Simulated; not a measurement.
# Cu₃N: electron bands

Cu₃N, cubic, space group Pm3̄m (No. 221); a = 3.807 Å. These bands were taken from a PBEsol calculation by the program (a plane-wave cutoff of 1252 eV and 6 × 6 × 6 k-points). Dots are the computed points. Zero is the top of the valence band.

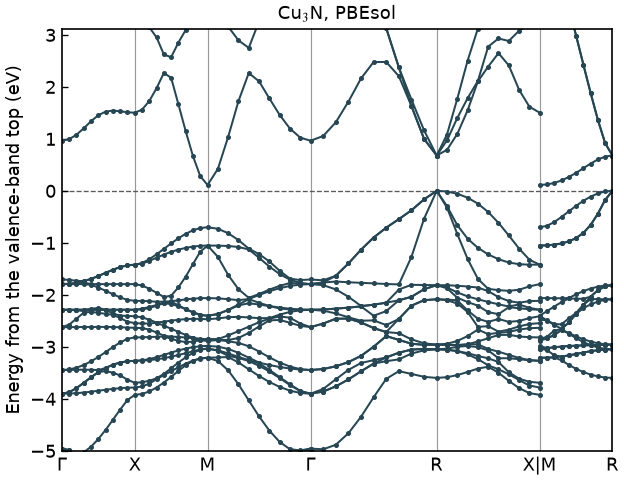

## Read from the plot

1. Where on the path does the valence band peak?
2. Where does the lowest empty state lie?
3. Is the gap on this path direct, and how large is it?

## Answers

1. At R.
2. At M.
3. Indirect, 0.11 eV; the smallest vertical gap is 0.63 eV.

PBEsol as a rule gives too small a gap, so the measured one is probably larger.

The run (SCF, optical response and bands, PBEsol, Cu3N, 4 atoms, k-mesh 6×6×6, cutoff 1251.7 eV, dense mesh 10×10×10) took 58 s on 4 threads of Arm Neoverse V1, shared host.
